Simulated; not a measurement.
## C$_{5}$H$_{6}$: single-point calculation

- system: C$_{5}$H$_{6}$
- method: RKS wB97M-V/aug-cc-pVTZ

The geometry was changed on purpose from one at this level: PBE0-D4/def2-TZVP. Figures and captions count atoms from 1; the log counts them from 0 in places.

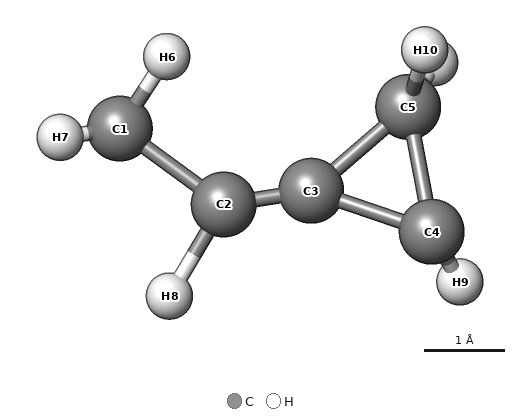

*The structure as given in the input (ball-and-stick view, seen at a tilt; atoms are numbered from 1 in the order of the input).*

Bond lengths as drawn: C–C 1.12 to 1.69 Å and C–H 0.82 to 1.35 Å.

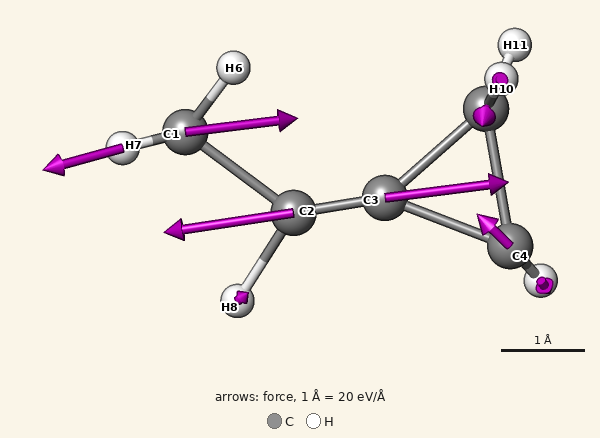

*Forces on the atoms as pink arrows (ball-and-stick view, seen at a tilt; atoms are numbered from 1 in the order of the input); the smallest are left out.*

The largest act on C2 (32.23 eV/Å); C3 (30.52 eV/Å); C1 (27.82 eV/Å); H7 (20.85 eV/Å), among others. The geometry is not a stationary point of this energy.

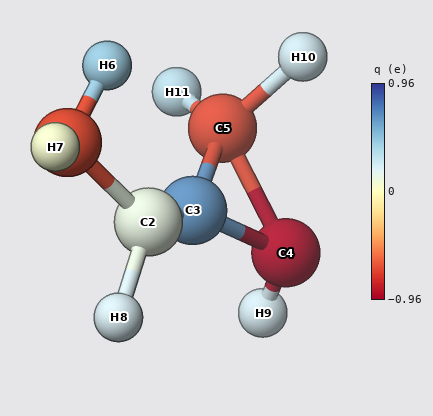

*Mulliken charges, as the colour of each atom (ball-and-stick view, seen at a tilt; atoms are numbered from 1 in the order of the input).*

By element: C −0.91 to +0.66 and H +0.05 to +0.43 e.

The input and output of the run follow.

### The input
```yaml
crystal:
  periodic: [false, false, false]
  atoms:
    - {symbol: C, position_ang: [0.270383, 0.789177, -2.072724]}
    - {symbol: C, position_ang: [-0.638794, 0.342838, -0.783276]}
    - {symbol: C, position_ang: [-0.396579, -0.014440, 0.252983]}
    - {symbol: C, position_ang: [-0.885536, -0.336371, 1.780483]}
    - {symbol: C, position_ang: [0.754438, -0.366787, 1.365175]}
    - {symbol: H, position_ang: [1.120091, 1.091873, -1.398001]}
    - {symbol: H, position_ang: [0.053256, 1.274937, -2.697438]}
    - {symbol: H, position_ang: [-1.773091, 0.168509, -1.499478]}
    - {symbol: H, position_ang: [-1.337590, -1.185819, 1.904644]}
    - {symbol: H, position_ang: [1.215342, 0.758958, 1.925709]}
    - {symbol: H, position_ang: [1.502270, -1.088056, 1.440824]}
basis:
  gaussian: {orbitals: aug-cc-pVTZ}
hamiltonian: {xc: {name: wB97M-V}}
output: {forces: true}
```

Command:
```bash
dft run in.yaml --threads 2 --pin off --events-out ev --progress --plain --max-ram 4352MiB
```

### The program's output
```
Functional definition: wB97M-V
  name "wB97M-V"
  cite "Mardirossian & Head-Gordon, J. Chem. Phys. 144, 214110 (2016) doi:10.1063/1.4952647"
  cite "Becke, J. Chem. Phys. 107, 8554 (1997) doi:10.1063/1.475007"
  cite "Vydrov & Van Voorhis, J. Chem. Phys. 133, 244103 (2010) doi:10.1063/1.3521275"
  # Of w^i u^j: cxij and so on, Table III.
  parameter omega = 0.3/bohr
  parameter cx = 0.15
  parameter cx01 = 1.007
  parameter cx10 = 0.259
  parameter css00 = 0.443
  parameter css04 = -1.437
  parameter css10 = -4.535
  parameter css20 = -3.390
  parameter css43 = 4.278
  parameter cos00 = 1.000
  parameter cos10 = 1.358
  parameter cos20 = 2.924
  parameter cos21 = -8.812
  parameter cos60 = -1.390
  parameter cos61 = 9.142
  parameter b = 6.0
  parameter c = 0.01
  gx(w, u) = 1 - cx + cx01*u + cx10*w
  gss(w, u) = css00 + css04*u^4 + css10*w + css20*w^2 + css43*w^4*u^3
  gos(w, u) = cos00 + cos10*w + (cos20 + cos21*u)*w^2 + (cos60 + cos61*u)*w^6
  exchange = spin_sum(e_x_unif_sr(omega)*gx(b97_w, b97_u_x)) + cx*exact_x_sr(omega) + exact_x_lr(omega)
  correlation = spin_sum(e_c_pw_mod_same_spin*gss(b97_w, b97_u_same))
      + integral(e_c_pw_mod_opposite_spin*gos(b97_w_opposite, b97_u_opposite)) + vv10(b, c)
1369 factors; their error is unknown
561 factors; integrals over basis functions are off by at most 2.0e-5 eV
mean field evaluation 1: about -5258.6065 eV, gradient 5.7e1 eV
mean field evaluation 2: about -5252.8693 eV, gradient 7.1e1 eV
mean field evaluation 4: about -5266.5157 eV, gradient 1.1e1 eV
mean field evaluation 8: about -5266.8967 eV, gradient 6.2e-1 eV
mean field evaluation 16: about -5266.8838 eV, gradient 3.1e-2 eV
mean field -5266.88379184 eV, -193.5544093280 hartree, gradient 5.7e-5 eV, S^2 0.000000; 0 other end points of the search recorded, 0 dependent functions left out
the calculation of the forces begins
reference -5266.88388676 eV, -193.5544128163 hartree; 18, 18 occupied and 350, 350 virtual orbitals, 1369 factors
Total energy: -5266.88388676 eV, -193.5544128163 hartree
Atom 0 at     0.270383     0.789177    -2.072724 Å, force     4.690268   -11.674111    24.807736 eV/Å
Atom 1 at    -0.638794     0.342838    -0.783276 Å, force    -6.739867     7.275583   -30.669942 eV/Å
Atom 2 at    -0.396579    -0.014440     0.252983 Å, force     5.583160    -8.876504    28.657643 eV/Å
Atom 3 at    -0.885536    -0.336371     1.780483 Å, force     7.629497     4.408616    -7.630478 eV/Å
Atom 4 at     0.754438    -0.366787     1.365175 Å, force    -3.928429     7.325542     1.719603 eV/Å
Atom 5 at     1.120091     1.091873    -1.398001 Å, force     0.323652    -0.456989    -1.978153 eV/Å
Atom 6 at     0.053256     1.274937    -2.697438 Å, force    -6.096200    11.194357   -16.503055 eV/Å
Atom 7 at    -1.773091     0.168509    -1.499478 Å, force     2.409597     0.599746     3.028294 eV/Å
Atom 8 at    -1.337590    -1.185819     1.904644 Å, force    -3.339730    -4.577503     1.069960 eV/Å
Atom 9 at     1.215342     0.758958     1.925709 Å, force    -1.106844    -3.568880    -1.987008 eV/Å
Atom 10 at     1.502270    -1.088056     1.440824 Å, force     0.574896    -1.649857    -0.514601 eV/Å
Dipole moment:     0.163464    -0.024554    -0.395270 e Å
```

### Key numbers

```json
{"quantity": "outcome", "value": "converged"}
{"quantity": "total energy", "value": "−5266.8839 eV"}
{"quantity": "SCF solution under orbital rotations", "value": "stable"}
{"quantity": "largest force (length of the vector)", "value": "32.234 eV/Å"}
{"quantity": "dipole moment", "value": "2.06 D"}
{"quantity": "hardware", "value": "2 threads of Intel Xeon, 11 GiB of memory available, shared host"}
{"quantity": "wall time", "value": "78 s (CPU time 2.5 min)"}
{"quantity": "peak memory", "value": "1.4 GiB"}
```
